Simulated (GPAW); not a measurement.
## Core-hole calculation of the F K edge in BaF2 (Frankdicksonite, Fm-3m)

Aim: the dependence of the F K near-edge features of BaF2 (Frankdicksonite, Fm-3m) on volume.

Program: GPAW 26.7.0. Level of theory: X-ray absorption from dipole matrix elements to empty bands, plane-wave PAW LDA. Results are calculated unless marked as measured.

### 1. Set-up

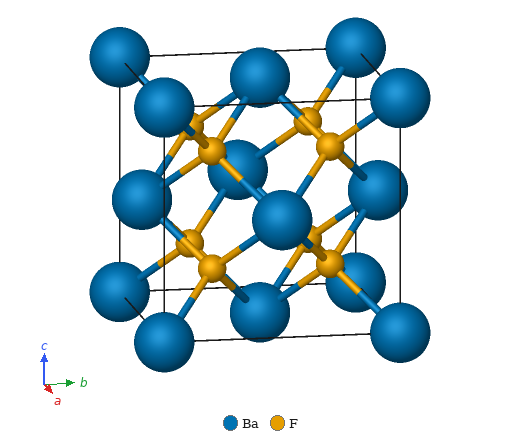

The cell as given, slightly off an axis (barium blue, fluorine orange). This picture shows the conventional cell, with its axes. Some periodic images of atoms are drawn too.

### 2. The field without a hole

The ground state comes first: it tells whether the system has a gap, which decides how the excited electron is treated.

Input file scf.py:

```python
import numpy as np
from ase import Atoms
from ase.parallel import parprint, paropen
from gpaw import GPAW, PW, FermiDirac, Mixer, MixerDif, setup_paths
from gpaw.test import gen
setup_paths.insert(0, '.')
gen('F', name='nch1s', xcname='LDA', corehole=(1, 0, 0), write_xml=True)
from gpaw.mpi import world
world.barrier()

atoms = Atoms('BaF2',
    cell=[[0, 3.10005, 3.10005],
     [3.10005, 0, 3.10005],
     [3.10005, 3.10005, 0]],
    scaled_positions=[[0, 0, 0],
     [0.75, 0.75, 0.75],
     [0.25, 0.25, 0.25]],
    pbc=True)
atoms.calc = calc = GPAW(legacy_gpaw=True, mode=PW(500), xc='LDA', setups={1: 'nch1s'},
    kpts={'size': (7, 7, 7), 'gamma': True}, occupations=FermiDirac(0.05),
    charge=0, mixer=Mixer(0.1, 5, 50), maxiter=150,
    convergence={'density': 0.0001}, txt='scf.txt')
energy = atoms.get_potential_energy() + calc.get_reference_energy()
ef = calc.get_fermi_level()
out = dict(energy=energy, fermi=ef, forces=atoms.get_forces().tolist())
parprint(f'all-electron energy {energy:.4f} eV, Fermi level {ef:.4f} eV')
ev = np.array([[calc.get_eigenvalues(k, s) for k in range(len(calc.get_ibz_k_points()))] for s in range(calc.get_number_of_spins())])
out['homo'], out['lumo'], out['counts'] = ev[ev < ef].max(), ev[ev > ef].min(), sorted(set((ev < ef).sum((0, 2)).tolist()))
out['filled'] = (ev[:, 0] < ef).sum(1).tolist()
import json
with paropen('out.json', 'w') as f:
    json.dump(out, f)
```

The run is started by

```bash
$ OMP_NUM_THREADS=1 mpirun -n 2 gpaw python scf.py
```

Numbers of over 12 decimals in the logs are rounded to 6 here.

The program printed:

```text
Input parameters:
  convergence: {density: 0.0001}
  kpts: {gamma: True,
         size: (7, 7, 7)}
  maxiter: 150
  mixer: {backend: pulay,
          beta: 0.1,
          method: separate,
          nmaxold: 5,
          weight: 50}
  mode: {ecut: 500.0,
         name: pw}
  occupations: {fixmagmom: False,
                name: fermi-dirac,
                width: 0.05}
  setups: {1: nch1s}

Initialize ...

[... PAW data sets ...]

Reference energy: -226505.691134  # eV

Spin-paired calculation

[... convergence settings ...]
Symmetries present (total): 24
  [... symmetry matrices ...]

343 k-points: 7 x 7 x 7 Monkhorst-Pack grid
20 k-points in the irreducible part of the Brillouin zone
       k-points in crystal coordinates                weights
   0:     0.00000000    0.00000000    0.00000000          1/343
   1:     0.14285714    0.14285714    0.00000000          6/343
   2:     0.14285714    0.14285714    0.14285714          8/343
   3:     0.28571429    0.14285714    0.14285714         12/343
   4:     0.28571429    0.28571429    0.00000000          6/343
   5:     0.28571429    0.28571429    0.14285714         24/343
   6:     0.28571429    0.28571429    0.28571429          8/343
   7:     0.42857143   -0.28571429   -0.28571429         12/343
   8:     0.42857143    0.28571429   -0.42857143         48/343
   9:     0.42857143    0.28571429   -0.28571429         24/343
          ...
  19:     0.42857143    0.42857143    0.42857143          8/343

Wave functions: Plane wave expansion
  Cutoff energy: 500.000 eV
  Number of coefficients (min, max): 1459, 1532
  Pulay-stress correction: 0.000000 eV/Ang^3 (de/decut=0.000000)
  Using FFTW library
  Wavefunction extrapolation:
    Improved wavefunction reuse through dual PAW basis

Occupation numbers: Fermi-Dirac:
  width: 0.0500  # eV

Eigensolver
   Davidson(niter=2)

Densities:
  Coarse grid: 24*24*24 grid
  Fine grid: 48*48*48 grid
  Total Charge: 0.000000

Density mixing:
  Method: separate
  Backend: pulay
  Linear mixing parameter: 0.1
  old densities: 5
  Width of damping distribution: 1.1
  Damping of long wavelength oscillations: 50

[... Hamiltonian set-up ...]
Number of atoms: 3
Number of atomic orbitals: 13
Number of bands in calculation: 13
Number of valence electrons: 24
Bands to converge: occupied

... initialized

Initializing position-dependent things.

Density initialized from atomic densities
Creating initial wave functions:
  13 bands from LCAO basis set

                     F

            F

       Ba

Atomic positions and initial magnetic moments

Positions:
   0 Ba     0.000000    0.000000    0.000000    ( 0.0000,  0.0000,  0.0000)
   1 F      4.650075    4.650075    4.650075    ( 0.0000,  0.0000,  0.0000)
   2 F      1.550025    1.550025    1.550025    ( 0.0000,  0.0000,  0.0000)

Unit cell:
           periodic     x           y           z      points  spacing
  1. axis:    yes    0.000000    3.100050    3.100050    24     0.1492
  2. axis:    yes    3.100050    0.000000    3.100050    24     0.1492
  3. axis:    yes    3.100050    3.100050    0.000000    24     0.1492

  Lengths:   4.384133   4.384133   4.384133
  Angles:   60.000000  60.000000  60.000000

Effective grid spacing dv^(1/3) = 0.1627

iter:   1   -19.186172
iter:   2   -18.749489   -0.84  -1.14
iter:   3   -18.333563   -0.49  -1.24
iter:   4   -18.388800   -0.97  -1.43
iter:   5   -18.311229   -1.24  -1.73
iter:   6   -18.309676   -3.53  -2.49
iter:   7   -18.313988c  -2.46  -2.69
iter:   8   -18.310292c  -2.33  -2.40
iter:   9   -18.310448c  -3.56  -2.75
iter:  10   -18.310335c  -4.81  -2.68
iter:  11   -18.309589c  -4.35  -2.68
iter:  12   -18.309452c  -4.96  -2.82
iter:  13   -18.309209c  -4.61  -2.87
iter:  14   -18.308719c  -3.48  -2.95
iter:  15   -18.308738c  -5.02  -3.93
iter:  16   -18.308737c  -5.30  -3.93
iter:  17   -18.308781c  -4.46  -4.25c
iter:  18   -18.308742c  -4.60  -3.52
iter:  19   -18.308742c  -6.04  -4.08c
iter:  20   -18.308738c  -6.13  -4.02c
iter:  21   -18.308738c  -6.39  -4.64c
iter:  22   -18.308738c  -7.60c -4.95c

Converged after 22 iterations.

Dipole moment: (0.000000, 0.000000, 0.000000) |e|*Ang

Energy contributions relative to reference atoms: (reference = -226505.691134)

Kinetic:        +15.131146
Potential:      -14.949195
External:        +0.000000
XC:             -18.888683
Entropy (-ST):   -0.000000
Local:           +0.397995
SIC:             +0.000000
--------------------------
Free energy:    -18.308738
Extrapolated:   -18.308738

Showing only first 2 kpts
 Kpt  Band  Eigenvalues  Occupancy
  0    10      1.33228    2.00000
  0    11      1.33228    2.00000
  0    12      7.82297    0.00000

  1    10      1.35982    2.00000
  1    11      1.35983    2.00000
  1    12      8.42844    0.00000

Fermi level: 3.48156

Gap: 6.424 eV
Transition (v -> c):
  (s=0, k=11, n=11, [0.43, 0.29, 0.14]) -> (s=0, k=0, n=12, [0.00, 0.00, 0.00])
Direct/indirect transitions are different
Direct gap: 6.491 eV
Transition at: (s=0, k=0, n=11, [0.00, 0.00, 0.00])

Forces in eV/Ang:
  0 Ba    0.00000    0.00000    0.00000
  1 F    -0.00000   -0.00000   -0.00000
  2 F     0.00000    0.00000   -0.00000
Scalar-relativistic atomic LDA calculation for F (Fluorine, Z=9)
Core hole in 1s state (1s occupation: 2.0)
300 radial gridpoints.
|------------------------------------------------|
|------------------------------------------------|
[... the atom generator's iteration count ...]

Energy contributions:
-------------------------
Kinetic:      +98.924702
XC:            -9.628727
Potential:   -188.480882
-------------------------
Total:        -99.184907

state      eigenvalue         ekin         rmax
-----------------------------------------------
1s^2.0 :   -24.213779    36.855229        0.115
2s^2.0 :    -1.089490     4.159703        0.767
2p^5.0 :    -0.415007     3.378968        0.703
-----------------------------------------------
(units: Bohr and Hartree)

Generating PAW setup
Kinetic energy of the core from tauc = 73.784289
Cutoffs:
rc(s)=1.200
rc(p)=1.200
rc(d)=1.200
rc(vbar)=1.080
rc(comp)=1.200
rc(nct)=1.200

Kinetic energy of the core states: 73.710458
Charge: 0.0
Core electrons: 2.0
Valence electrons: 7.0
Pseudo-core charge: 0.000387
Shape function alpha=6.944
Pseudo-electron charge 6.013308
state    eigenvalue         norm
--------------------------------
2s(2) :    -1.089490     1.062936
*s    :    -0.089490
2p(5) :    -0.415007     0.777410
*p    :     0.584993
*d    :     0.000000
--------------------------------

Diagonalizing with gridspacing h=0.050

state   all-electron     PAW
-------------------------------
2s:      -1.089490    -1.091166
2p:      -0.415007    -0.417133
*d:                    0.051257
*f:                    0.077758
-------------------------------
all-electron energy -226523.9999 eV, Fermi level 3.4816 eV
```

It took 9.8 s on 2 MPI ranks of Arm Neoverse V1, shared host; peak memory 0.18 GiB.

The mesh shows a gap of 6.42 eV, so the hole is first treated in a charged cell, without the excited electron.

### 3. Reference energy of the supercell

The photon energy needs a difference of total energies, so the cell and mesh of the coming hole run are first run without a hole.

Edit scf.py of step 2 so:

```diff
@@ -10,12 +10,21 @@
 
-atoms = Atoms('BaF2',
-    cell=[[0, 3.10005, 3.10005],
-     [3.10005, 0, 3.10005],
-     [3.10005, 3.10005, 0]],
+atoms = Atoms('Ba4F8',
+    cell=[[0, -6.2001, 0],
+     [-6.2001, 0, 0],
+     [0, 0, -6.2001]],
     scaled_positions=[[0, 0, 0],
+     [0.5, 0, 0.5],
+     [0, 0.5, 0.5],
+     [0.5, 0.5, 0],
+     [0.25, 0.25, 0.25],
+     [0.75, 0.25, 0.75],
+     [0.25, 0.75, 0.75],
+     [0.75, 0.75, 0.25],
      [0.75, 0.75, 0.75],
-     [0.25, 0.25, 0.25]],
+     [0.25, 0.75, 0.25],
+     [0.75, 0.25, 0.25],
+     [0.25, 0.25, 0.75]],
     pbc=True)
-atoms.calc = calc = GPAW(legacy_gpaw=True, mode=PW(500), xc='LDA', setups={1: 'nch1s'},
-    kpts={'size': (7, 7, 7), 'gamma': True}, occupations=FermiDirac(0.05),
+atoms.calc = calc = GPAW(legacy_gpaw=True, mode=PW(500), xc='LDA', setups={4: 'nch1s'},
+    kpts={'size': (3, 3, 3), 'gamma': True}, occupations=FermiDirac(0.02),
     charge=0, mixer=Mixer(0.1, 5, 50), maxiter=150,
```

The program printed:

```text
Input parameters:
  convergence: {density: 0.0001}
  kpts: {gamma: True,
         size: (3, 3, 3)}
  maxiter: 150
  mixer: {backend: pulay,
          beta: 0.1,
          method: separate,
          nmaxold: 5,
          weight: 50}
  mode: {ecut: 500.0,
         name: pw}
  occupations: {fixmagmom: False,
                name: fermi-dirac,
                width: 0.02}
  setups: {4: nch1s}

Initialize ...

[...]
2s(2) :    -1.089490     1.062936
*s    :    -0.089490
2p(5) :    -0.415007     0.777410
*p    :     0.584993
*d    :     0.000000
--------------------------------

Diagonalizing with gridspacing h=0.050

state   all-electron     PAW
-------------------------------
2s:      -1.089490    -1.091166
2p:      -0.415007    -0.417133
*d:                    0.051257
*f:                    0.077758
-------------------------------
all-electron energy -906096.0030 eV, Fermi level 3.4770 eV
[key lines of the parts left out:]
Converged after 23 iterations.
Dipole moment: (-0.000000, -0.000000, -0.000000) |e|*Ang
Free energy:    -73.238435
Fermi level: 3.47704
```

It took 29 s on 2 MPI ranks; peak memory 0.27 GiB.

Reference energy: -906096.003 eV with the cores included.

(Part 1 of 3 ends here.)

[Banner, clock and machine lines of the logs are left out without a mark of their own.]

[Logs are printed without paths, hosts, clocks, repeated set-up lines and the standing remarks that a program may print on its own settings, such as how far it seeks lower states.]

[Hosts, paths, dates, database ids (printed as entryN), source tags and the programs' standing remarks are cut or masked in the printed files.]

[Lists of maxima count a maximum above −3 eV only where it reaches 4 % of the highest in the window and stands out from its surroundings by 2 % of it (1.5 % where it reaches 55 %); shoulders and weaker maxima are passed over, and of the rest the first, up to two pre-edge ones and the few strongest are named.]
